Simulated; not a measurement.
# BCl₂H₆NSi₂: single points with varied inputs

How do the results and run time of BCl₂H₆NSi₂ respond when the settings are drawn wide?

Program: an electronic-structure code, Gaussian basis. Level of theory: the settings change from run to run. These are calculated values, not measurements.

## 1. The relaxed structure

An earlier PBE0-D4 in a triple-zeta def2 set relaxation fixed the geometry.

SMILES `[SiH3]N([SiH3])B(Cl)Cl`, 12 atoms, charge 0, spin multiplicity 1.

Atoms are counted from 1 here; the program's logs count them from 0.

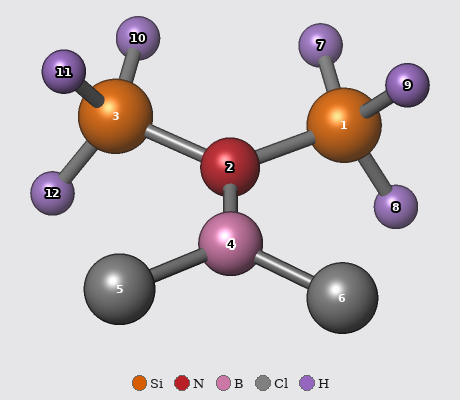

The structure; silicon orange, nitrogen red, boron pink, chlorine grey, hydrogen purple; atoms are numbered from 1 in the order of the file.

## 2. wPBEh/STO-3G

Options: atoms shaken by 0.08 Å.

Contents of in.yaml:

```yaml
crystal:
  periodic: [false, false, false]
  atoms:
    - {symbol: Si, position_ang: [-1.045015, -0.689453, 1.003886]}
    - {symbol: N, position_ang: [-0.031656, 0.008255, -0.019053]}
    - {symbol: Si, position_ang: [1.246284, -0.498479, -1.040616]}
    - {symbol: B, position_ang: [-0.233747, 1.403190, -0.042823]}
    - {symbol: Cl, position_ang: [0.716349, 2.487474, -1.067105]}
    - {symbol: Cl, position_ang: [-1.476368, 2.462564, 0.830533]}
    - {symbol: H, position_ang: [-0.566457, -2.108391, 1.011899]}
    - {symbol: H, position_ang: [-2.446120, -0.728626, 0.553433]}
    - {symbol: H, position_ang: [-0.894571, -0.382509, 2.326579]}
    - {symbol: H, position_ang: [1.219049, -2.099705, -0.762381]}
    - {symbol: H, position_ang: [2.517341, 0.008527, -0.421444]}
    - {symbol: H, position_ang: [1.255191, -0.290483, -2.487236]}
basis:
  gaussian: {orbitals: STO-3G}
hamiltonian: {xc: {name: wPBEh}}
```

The run is started by

```
$ dft run in.yaml --threads 4 --pin off --events-out ev --progress --plain --max-ram 11315MiB
```

Log:

```text
Functional definition: wPBEh
  name "wPBEh"
  cite "Heyd, Scuseria & Ernzerhof, J. Chem. Phys. 118, 8207 (2003) doi:10.1063/1.1564060"
  cite "Krukau, Vydrov, Izmaylov & Scuseria, J. Chem. Phys. 125, 224106 (2006) doi:10.1063/1.2404663"
  cite "Heyd & Scuseria, J. Chem. Phys. 120, 7274 (2004) doi:10.1063/1.1668634"
  cite "Ernzerhof & Perdew, J. Chem. Phys. 109, 3313 (1998) doi:10.1063/1.476928"
  cite "Perdew, Burke & Ernzerhof, Phys. Rev. Lett. 77, 3865 (1996) doi:10.1103/PhysRevLett.77.3865"
  parent pbe
  parameter a = 0.25
  parameter omega = 0.11/bohr
  exchange = wpbe_x - a*pbe_x_sr(omega) + a*exact_x_sr(omega)
  correlation = pbe_c
615 factors; integrals over basis functions are off by at most 4.8e-5 eV
95 factors; integrals over basis functions are off by at most 2.0e-7 eV
mean field evaluation 1: about -42566.2885 eV, gradient 3.3e1 eV
mean field evaluation 2: about -42564.7823 eV, gradient 4.2e1 eV
mean field evaluation 4: about -42570.1928 eV, gradient 1.8e0 eV
mean field evaluation 8: about -42570.1900 eV, gradient 3.0e-2 eV
mean field -42570.19003675 eV, -1564.4256287395 hartree, gradient 2.9e-5 eV, S^2 0.000000; 0 other end points of the search recorded, 0 dependent functions left out
reference -42570.19006080 eV, -1564.4256296233 hartree; 40, 40 occupied and 12, 12 virtual orbitals, 615 factors
Total energy: -42570.19006080 eV, -1564.4256296233 hartree
```

It took 0.75 s on 4 threads of AMD EPYC 7R32, shared host.

## 3. r2SCANh/STO-3G

This run has atoms shaken by 0.15 Å, density fitting with cc-pVTZ-jkfit, D3(BJ) dispersion.

Contents of in.yaml:

```yaml
crystal:
  periodic: [false, false, false]
  atoms:
    - {symbol: Si, position_ang: [-1.160170, -0.847038, 0.991918]}
    - {symbol: N, position_ang: [0.055345, 0.026329, -0.058711]}
    - {symbol: Si, position_ang: [1.568091, -0.548299, -0.958925]}
    - {symbol: B, position_ang: [-0.315132, 1.538100, 0.071306]}
    - {symbol: Cl, position_ang: [0.877469, 2.623684, -1.325340]}
    - {symbol: Cl, position_ang: [-1.434153, 2.631387, 0.829659]}
    - {symbol: H, position_ang: [-0.780962, -2.273710, 1.090435]}
    - {symbol: H, position_ang: [-2.526358, -0.588855, 0.820297]}
    - {symbol: H, position_ang: [-0.925845, -0.065576, 2.284060]}
    - {symbol: H, position_ang: [1.328128, -2.043254, -0.535913]}
    - {symbol: H, position_ang: [2.796795, -0.106922, -0.253402]}
    - {symbol: H, position_ang: [1.092753, -0.225493, -2.407431]}
basis:
  gaussian: {orbitals: STO-3G, fitting: {mean_field: cc-pVTZ-jkfit}}
hamiltonian: {xc: {name: r2SCANh}, dispersion: d3bj}
output: {forces: true}
```

Same command.

Log, shortened:

```text
Warning: the engine holds no damping parameters fitted to this dispersion correction and functional, so the run takes those fitted to r2scanh beside the three-body term, which d3bj leaves out (hamiltonian.dispersion, under Limitations)
Functional definition: r2SCANh
  name "r2SCANh"
  cite "Bursch, Neugebauer, Ehlert & Grimme, J. Chem. Phys. 156, 134105 (2022) doi:10.1063/5.0086040"
  cite "Furness, Kaplan, Ning, Perdew & Sun, J. Phys. Chem. Lett. 11, 8208 (2020) doi:10.1021/acs.jpclett.0c02405"
  cite "Furness, Kaplan, Ning, Perdew & Sun, J. Phys. Chem. Lett. 11, 9248 (2020) doi:10.1021/acs.jpclett.0c03077"
  parent r2scan
[...]
822 factors; integrals over basis functions are off by at most 8.6e-4 eV
[...]
mean field -42581.13413482 eV, -1564.8278169253 hartree, gradient 2.0e-5 eV, S^2 0.000000; 0 other end points of the search recorded, 0 dependent functions left out
[...]
reference -42581.13414143 eV, -1564.8278171682 hartree; 40, 40 occupied and 12, 12 virtual orbitals, 822 factors
[...]
Atom 1 at     0.055345     0.026329    -0.058711 Å, force    -2.543298     5.922757     1.305886 eV/Å
Atom 2 at     1.568091    -0.548299    -0.958925 Å, force    -3.297159    -1.765279     0.512587 eV/Å
Atom 3 at    -0.315132     1.538100     0.071306 Å, force     5.219397    -3.661624    -4.854526 eV/Å
Atom 4 at     0.877469     2.623684    -1.325340 Å, force    -1.730398    -1.896531     2.413653 eV/Å
Atom 5 at    -1.434153     2.631387     0.829659 Å, force    -0.795066    -0.173682     0.752814 eV/Å
Atom 6 at    -0.780962    -2.273710     1.090435 Å, force    -0.422653     0.835546    -0.111461 eV/Å
Atom 7 at    -2.526358    -0.588855     0.820297 Å, force    -1.159835    -0.048004    -1.098118 eV/Å
Atom 8 at    -0.925845    -0.065576     2.284060 Å, force    -0.238746    -1.539212    -1.123784 eV/Å
Atom 9 at     1.328128    -2.043254    -0.535913 Å, force     0.863770     2.176663    -1.242175 eV/Å
Atom 10 at     2.796795    -0.106922    -0.253402 Å, force    -0.654367     0.134754    -0.940687 eV/Å
Atom 11 at     1.092753    -0.225493    -2.407431 Å, force     1.630473    -0.603161     1.892082 eV/Å
Dipole moment:     0.038952    -1.077322     0.160897 e Å
```

Wall time 1.4 s (4 threads of AMD EPYC 7R32, shared host).

Largest force 8.013 eV/Å, dipole 5.24 D.

## 4. B2PLYP/6-31G*

Options: charge -1, multiplicity 2, atoms shaken by 0.03 Å, density fitting with cc-pVTZ-jkfit, a point charge of 2.00 e beside it, high accuracy.

Contents of in.yaml:

```yaml
crystal:
  periodic: [false, false, false]
  atoms:
    - {symbol: Si, position_ang: [-1.042654, -0.756681, 1.020189]}
    - {symbol: N, position_ang: [-0.019862, 0.155945, 0.027716]}
    - {symbol: Si, position_ang: [1.249142, -0.511353, -0.930188]}
    - {symbol: B, position_ang: [-0.244983, 1.552700, -0.044228]}
    - {symbol: Cl, position_ang: [0.809681, 2.556592, -1.045182]}
    - {symbol: Cl, position_ang: [-1.531257, 2.391282, 0.868982]}
    - {symbol: H, position_ang: [-0.607492, -2.186030, 0.909224]}
    - {symbol: H, position_ang: [-2.517235, -0.656869, 0.560026]}
    - {symbol: H, position_ang: [-0.968688, -0.364940, 2.402858]}
    - {symbol: H, position_ang: [1.267349, -2.016816, -0.692446]}
    - {symbol: H, position_ang: [2.569824, 0.071708, -0.559525]}
    - {symbol: H, position_ang: [1.077248, -0.313330, -2.372482]}
basis:
  gaussian: {orbitals: "6-31G*", fitting: {mean_field: cc-pVTZ-jkfit}, point_charges: [{charge: 2.00, position_ang: [7.331, -0.822, 0.773]}]}
total_charge: -1
magnetization: {spin_polarized: true, initial_magnetization: 1}
hamiltonian: {xc: {name: B2PLYP}}
accuracy: high
output: {forces: true}
```

Launched as before.

Log, shortened:

```text
Functional definition: B2PLYP
  name "B2PLYP"
  cite "Grimme, J. Chem. Phys. 124, 034108 (2006) doi:10.1063/1.2148954"
  cite "Becke, Phys. Rev. A 38, 3098 (1988) doi:10.1103/PhysRevA.38.3098"
  cite "Lee, Yang & Parr, Phys. Rev. B 37, 785 (1988) doi:10.1103/PhysRevB.37.785"
[...]
822 factors; integrals over basis functions are off by at most 1.8e-1 eV
[...]
mean field -43045.20317485 eV, -1581.8820395890 hartree, gradient 1.7e-8 eV, S^2 0.757733; 2 other end points of the search recorded, 0 dependent functions left out
22 core orbitals not correlated: weight in the atoms' cores, before any rotation towards them, 1.000 or more for the frozen orbitals, at most 0.000 for the correlated occupied ones
reference -43045.20320781 eV, -1581.8820408004 hartree; 19, 18 occupied and 77, 78 virtual orbitals, 822 factors
second order -22.53949229 eV of doubles, -0.00000000 eV of singles
[...]
Atom 2 at     1.249142    -0.511353    -0.930188 Å, force    -0.889973    -0.961362     0.874840 eV/Å
Atom 3 at    -0.244983     1.552700    -0.044228 Å, force    -0.655743     1.229004     0.066519 eV/Å
Atom 4 at     0.809681     2.556592    -1.045182 Å, force     1.073664     1.070846    -0.895815 eV/Å
Atom 5 at    -1.531257     2.391282     0.868982 Å, force    -0.532717     0.338553     0.511751 eV/Å
Atom 6 at    -0.607492    -2.186030     0.909224 Å, force    -0.101099     0.059834     0.090152 eV/Å
Atom 7 at    -2.517235    -0.656869     0.560026 Å, force     0.861983    -0.120348     0.395093 eV/Å
Atom 8 at    -0.968688    -0.364940     2.402858 Å, force    -0.061532     0.225903     1.011702 eV/Å
Atom 9 at     1.267349    -2.016816    -0.692446 Å, force     0.241798     0.507292    -0.123314 eV/Å
Atom 10 at     2.569824     0.071708    -0.559525 Å, force     0.712794    -0.041966    -0.120058 eV/Å
Atom 11 at     1.077248    -0.313330    -2.372482 Å, force     0.198013     0.137486    -0.482157 eV/Å
Dipole moment:    -0.366192    -0.223611     0.038242 e Å
```

Wall time 26 s (4 threads of AMD EPYC 7R32, shared host).

Largest force 2.115 eV/Å, ⟨S²⟩ 0.758.

## 5. B3LYP/STO-3G

This run has charge +1, multiplicity 2, high accuracy.

Contents of in.yaml:

```yaml
crystal:
  periodic: [false, false, false]
  atoms:
    - {symbol: Si, position_ang: [-1.081159, -0.789367, 1.015989]}
    - {symbol: N, position_ang: [-0.022293, 0.187429, -0.005742]}
    - {symbol: Si, position_ang: [1.289820, -0.522958, -0.950720]}
    - {symbol: B, position_ang: [-0.230474, 1.572111, -0.069160]}
    - {symbol: Cl, position_ang: [0.789280, 2.608397, -1.069152]}
    - {symbol: Cl, position_ang: [-1.522687, 2.348602, 0.847909]}
    - {symbol: H, position_ang: [-0.626610, -2.193801, 0.884299]}
    - {symbol: H, position_ang: [-2.486057, -0.678897, 0.558362]}
    - {symbol: H, position_ang: [-0.970321, -0.363678, 2.430833]}
    - {symbol: H, position_ang: [1.266578, -1.981117, -0.686849]}
    - {symbol: H, position_ang: [2.594305, 0.036190, -0.525314]}
    - {symbol: H, position_ang: [1.076519, -0.278010, -2.396355]}
basis:
  gaussian: {orbitals: STO-3G}
total_charge: 1
magnetization: {spin_polarized: true, initial_magnetization: 1}
hamiltonian: {xc: {name: B3LYP}}
accuracy: high
output: {forces: true}
```

Launched as before.

Log, shortened:

```text
Functional definition: B3LYP
  name "B3LYP"
  cite "Stephens, Devlin, Chabalowski & Frisch, J. Phys. Chem. 98, 11623 (1994) doi:10.1021/j100096a001"
  cite "Becke, Phys. Rev. A 38, 3098 (1988) doi:10.1103/PhysRevA.38.3098"
  cite "Lee, Yang & Parr, Phys. Rev. B 37, 785 (1988) doi:10.1103/PhysRevB.37.785"
  cite "Vosko, Wilk & Nusair, Can. J. Phys. 58, 1200 (1980) doi:10.1139/p80-159"
[...]
1121 factors; integrals over basis functions are off by at most 4.4e-9 eV
[...]
mean field -42578.20159748 eV, -1564.7200481656 hartree, gradient 2.6e-8 eV, S^2 0.757833; 3 other end points of the search recorded, 0 dependent functions left out
[...]
reference -42578.20163752 eV, -1564.7200496371 hartree; 40, 39 occupied and 12, 13 virtual orbitals, 1121 factors
Total energy: -42578.20163752 eV, -1564.7200496371 hartree
[...]
Atom 2 at     1.289820    -0.522958    -0.950720 Å, force     2.475017    -2.271102    -1.625406 eV/Å
Atom 3 at    -0.230474     1.572111    -0.069160 Å, force    -0.503665     3.353609    -0.152885 eV/Å
Atom 4 at     0.789280     2.608397    -1.069152 Å, force     0.429519     0.168878    -0.376588 eV/Å
Atom 5 at    -1.522687     2.348602     0.847909 Å, force    -0.465463     0.068335     0.365382 eV/Å
Atom 6 at    -0.626610    -2.193801     0.884299 Å, force    -0.138681     0.977837    -0.052229 eV/Å
Atom 7 at    -2.486057    -0.678897     0.558362 Å, force     0.717239     0.264701    -0.008519 eV/Å
Atom 8 at    -0.970321    -0.363678     2.430833 Å, force     0.124129     0.140988    -0.741137 eV/Å
Atom 9 at     1.266578    -1.981117    -0.686849 Å, force    -0.155880     0.975945    -0.038028 eV/Å
Atom 10 at     2.594305     0.036190    -0.525314 Å, force    -0.763418     0.042005    -0.005119 eV/Å
Atom 11 at     1.076519    -0.278010    -2.396355 Å, force    -0.169497     0.164717     0.727318 eV/Å
Dipole moment:     0.155238    -1.033755     0.047142 e Å
```

Run time: 4.8 s. Hardware: 4 threads of AMD EPYC 7R32, shared host.

Largest force 3.732 eV/Å, ⟨S²⟩ 0.758.

## 6. B97M-V/cc-pVDZ

Set apart from the defaults: charge -1, multiplicity 2, restricted open-shell orbitals, atoms shaken by 0.08 Å, the search for lower states set to full.

Contents of in.yaml:

```yaml
crystal:
  periodic: [false, false, false]
  atoms:
    - {symbol: Si, position_ang: [-1.166542, -0.830852, 1.080623]}
    - {symbol: N, position_ang: [-0.003647, 0.062876, -0.015572]}
    - {symbol: Si, position_ang: [1.188024, -0.567606, -0.939205]}
    - {symbol: B, position_ang: [-0.247872, 1.514609, -0.043716]}
    - {symbol: Cl, position_ang: [0.717439, 2.751079, -0.927760]}
    - {symbol: Cl, position_ang: [-1.475645, 2.393758, 0.852288]}
    - {symbol: H, position_ang: [-0.784676, -2.160371, 0.782713]}
    - {symbol: H, position_ang: [-2.450158, -0.704346, 0.476712]}
    - {symbol: H, position_ang: [-1.112021, -0.293247, 2.418291]}
    - {symbol: H, position_ang: [1.271977, -1.969797, -0.818615]}
    - {symbol: H, position_ang: [2.594375, -0.048618, -0.710839]}
    - {symbol: H, position_ang: [1.070595, -0.315370, -2.474570]}
basis:
  gaussian: {orbitals: cc-pVDZ}
total_charge: -1
magnetization: {spin_polarized: false, initial_magnetization: 1}
hamiltonian: {xc: {name: B97M-V}}
scf: {lower_state_search: full}
output: {forces: true}
```

Same command.

Log, shortened:

```text
Functional definition: B97M-V
  name "B97M-V"
  cite "Mardirossian & Head-Gordon, J. Chem. Phys. 142, 074111 (2015) doi:10.1063/1.4907719"
  cite "Becke, J. Chem. Phys. 107, 8554 (1997) doi:10.1063/1.475007"
  cite "Vydrov & Van Voorhis, J. Chem. Phys. 133, 244103 (2010) doi:10.1063/1.3521275"
  # Of w^i u^j: cxij and so on, Table III.
[...]
  gx(w, u) = cx00 + cx01*u + cx02*u^2 + (cx10 + cx11*u)*w
  gss(w, u) = css00 + css02*u^2 + css10*w + (css32*w^3 + css42*w^4)*u^2
  gos(w, u) = cos00 + cos01*u + cos03*u^3 + cos10*w + cos32*w^3*u^2
[...]
      + integral(e_c_pw_mod_opposite_spin*gos(b97_w_opposite, b97_u_opposite)) + vv10(b, c)
1704 factors; their error is unknown
[...]
mean field -43056.74760465 eV, -1582.3062895592 hartree, gradient 4.4e-7 eV, S^2 0.750000; 15 other end points of the search recorded, 0 dependent functions left out
[...]
Atom 2 at     1.188024    -0.567606    -0.939205 Å, force     2.425095     0.101858    -2.583403 eV/Å
Atom 3 at    -0.247872     1.514609    -0.043716 Å, force     0.431760    -0.512270    -0.814877 eV/Å
Atom 4 at     0.717439     2.751079    -0.927760 Å, force     1.206619     0.162773    -0.795041 eV/Å
Atom 5 at    -1.475645     2.393758     0.852288 Å, force    -1.754029     0.337253     1.457806 eV/Å
Atom 6 at    -0.784676    -2.160371     0.782713 Å, force     0.335079    -1.886120     0.171940 eV/Å
Atom 7 at    -2.450158    -0.704346     0.476712 Å, force    -1.639283     0.302486    -0.222309 eV/Å
Atom 8 at    -1.112021    -0.293247     2.418291 Å, force    -0.149111     0.187433     1.141991 eV/Å
Atom 9 at     1.271977    -1.969797    -0.818615 Å, force    -0.002608    -1.925331     0.332135 eV/Å
Atom 10 at     2.594375    -0.048618    -0.710839 Å, force     0.045834     0.133054     0.187738 eV/Å
Atom 11 at     1.070595    -0.315370    -2.474570 Å, force    -0.187407     0.031482     0.452053 eV/Å
Dipole moment:    -0.269946    -0.254657     0.355090 e Å
```

Run time: 80 s. Hardware: 4 threads of AMD EPYC 7R32, shared host; peak memory 0.69 GiB.

Largest force 4.477 eV/Å.

## 7. PBE/aug-cc-pVDZ

Set apart from the defaults: finite nuclei.

Contents of in.yaml:

```yaml
crystal:
  periodic: [false, false, false]
  atoms:
    - {symbol: Si, position_ang: [-1.081159, -0.789367, 1.015989]}
    - {symbol: N, position_ang: [-0.022293, 0.187429, -0.005742]}
    - {symbol: Si, position_ang: [1.289820, -0.522958, -0.950720]}
    - {symbol: B, position_ang: [-0.230474, 1.572111, -0.069160]}
    - {symbol: Cl, position_ang: [0.789280, 2.608397, -1.069152]}
    - {symbol: Cl, position_ang: [-1.522687, 2.348602, 0.847909]}
    - {symbol: H, position_ang: [-0.626610, -2.193801, 0.884299]}
    - {symbol: H, position_ang: [-2.486057, -0.678897, 0.558362]}
    - {symbol: H, position_ang: [-0.970321, -0.363678, 2.430833]}
    - {symbol: H, position_ang: [1.266578, -1.981117, -0.686849]}
    - {symbol: H, position_ang: [2.594305, 0.036190, -0.525314]}
    - {symbol: H, position_ang: [1.076519, -0.278010, -2.396355]}
basis:
  gaussian: {orbitals: aug-cc-pVDZ, nuclear_model: gaussian}
hamiltonian: {xc: {name: PBE}}
```

Launched as before.

Log:

```text
Functional definition: PBE
  name "PBE"
  cite "Perdew, Burke & Ernzerhof, Phys. Rev. Lett. 77, 3865 (1996) doi:10.1103/PhysRevLett.77.3865"
  parent pbe
  parameter kappa = 0.804
  parameter beta = 0.06672455060314922
  exchange = pbe_x(kappa = kappa, mu = beta*pi^2/3)
  correlation = pbe_c(beta = beta)
2127 factors; their error is unknown
mean field evaluation 1: about -43034.0604 eV, gradient 7.8e1 eV
mean field evaluation 2: about -42966.3818 eV, gradient 1.6e2 eV
mean field evaluation 4: about -43047.2349 eV, gradient 9.5e0 eV
mean field evaluation 8: about -43047.5061 eV, gradient 2.0e-1 eV
mean field evaluation 16: about -43047.4131 eV, gradient 7.1e-5 eV
mean field -43047.41305047 eV, -1581.9632510201 hartree, gradient 7.1e-5 eV, S^2 0.000000; 0 other end points of the search recorded, 0 dependent functions left out
reference -43047.41316495 eV, -1581.9632552274 hartree; 40, 40 occupied and 168, 168 virtual orbitals, 2127 factors
Total energy: -43047.41316495 eV, -1581.9632552274 hartree
```

It took 2.8 s on 4 threads of AMD EPYC 7R32, shared host.

## 8. wB97X-V/def2-SVP

Options: atoms shaken by 0.08 Å.

Contents of in.yaml:

```yaml
crystal:
  periodic: [false, false, false]
  atoms:
    - {symbol: Si, position_ang: [-1.200170, -0.833622, 1.096102]}
    - {symbol: N, position_ang: [-0.016042, 0.087871, 0.071872]}
    - {symbol: Si, position_ang: [1.317604, -0.578792, -1.045076]}
    - {symbol: B, position_ang: [-0.256167, 1.644553, -0.178438]}
    - {symbol: Cl, position_ang: [0.701834, 2.627002, -1.046569]}
    - {symbol: Cl, position_ang: [-1.457548, 2.263607, 0.866442]}
    - {symbol: H, position_ang: [-0.692324, -2.103684, 0.794750]}
    - {symbol: H, position_ang: [-2.501654, -0.697502, 0.530597]}
    - {symbol: H, position_ang: [-1.075623, -0.322695, 2.420485]}
    - {symbol: H, position_ang: [1.212338, -1.981089, -0.705881]}
    - {symbol: H, position_ang: [2.663127, -0.022331, -0.434883]}
    - {symbol: H, position_ang: [1.038724, -0.309406, -2.117387]}
basis:
  gaussian: {orbitals: def2-SVP}
hamiltonian: {xc: {name: wB97X-V}}
output: {forces: true}
```

The command is unchanged.

Log:

```text
Functional definition: wB97X-V
  name "wB97X-V"
  cite "Mardirossian & Head-Gordon, Phys. Chem. Chem. Phys. 16, 9904 (2014) doi:10.1039/C3CP54374A"
  cite "Becke, J. Chem. Phys. 107, 8554 (1997) doi:10.1063/1.475007"
  cite "Vydrov & Van Voorhis, J. Chem. Phys. 133, 244103 (2010) doi:10.1063/1.3521275"
  parameter omega = 0.3/bohr
  parameter cx = 0.167
  parameter cx1 = 0.603
  parameter cx2 = 1.194
  parameter css0 = 0.556
  parameter css1 = -0.257
  parameter cos0 = 1.219
  parameter cos1 = -1.850
  parameter b = 6.0
  parameter c = 0.01
  exchange = spin_sum(e_x_unif_sr(omega)*poly(b97_u_x, 1 - cx, cx1, cx2)) + cx*exact_x_sr(omega) + exact_x_lr(omega)
  correlation = spin_sum(e_c_pw_same_spin*poly(b97_u_same, css0, css1))
      + integral(e_c_pw_opposite_spin*poly(b97_u_opposite, cos0, cos1)) + vv10(b, c)
1244 factors; integrals over basis functions are off by at most 1.2e-3 eV
403 factors; integrals over basis functions are off by at most 6.5e-6 eV
mean field evaluation 1: about -43040.3626 eV, gradient 4.3e1 eV
mean field evaluation 2: about -43038.8305 eV, gradient 5.1e1 eV
mean field evaluation 4: about -43044.3716 eV, gradient 1.2e0 eV
mean field evaluation 8: about -43044.4700 eV, gradient 2.2e-2 eV
mean field -43044.46998932 eV, -1581.8550955178 hartree, gradient 7.7e-5 eV, S^2 0.000000; 0 other end points of the search recorded, 0 dependent functions left out
the calculation of the forces begins
reference -43044.46998741 eV, -1581.8550954477 hartree; 40, 40 occupied and 90, 90 virtual orbitals, 1244 factors
Total energy: -43044.46998741 eV, -1581.8550954477 hartree
Atom 0 at    -1.200170    -0.833622     1.096102 Å, force     1.904125     1.984304    -1.904016 eV/Å
Atom 1 at    -0.016042     0.087871     0.071872 Å, force     0.159813     3.757104    -2.227543 eV/Å
Atom 2 at     1.317604    -0.578792    -1.045076 Å, force     2.522343    -1.778790    15.824140 eV/Å
Atom 3 at    -0.256167     1.644553    -0.178438 Å, force    -0.758808    -7.282106     3.309723 eV/Å
Atom 4 at     0.701834     2.627002    -1.046569 Å, force     2.512970     2.362185    -2.640631 eV/Å
Atom 5 at    -1.457548     2.263607     0.866442 Å, force    -1.620222     1.151954     0.882386 eV/Å
Atom 6 at    -0.692324    -2.103684     0.794750 Å, force     0.397364    -2.176185     0.254493 eV/Å
Atom 7 at    -2.501654    -0.697502     0.530597 Å, force    -1.423681     0.095416    -0.234133 eV/Å
Atom 8 at    -1.075623    -0.322695     2.420485 Å, force    -0.118284     0.078581     1.404302 eV/Å
Atom 9 at     1.212338    -1.981089    -0.705881 Å, force     0.286643    -1.060882    -0.232360 eV/Å
Atom 10 at     2.663127    -0.022331    -0.434883 Å, force    -0.929961    -0.447620    -0.958118 eV/Å
Atom 11 at     1.038724    -0.309406    -2.117387 Å, force    -2.932302     3.316038   -13.478244 eV/Å
Dipole moment:     0.052857    -0.143978    -0.198287 e Å
```

Run time: 6.5 s. Hardware: 4 threads of AMD EPYC 7R32, shared host.

Largest force 16.122 eV/Å, dipole 1.20 D.

[end of part 1 of 2]
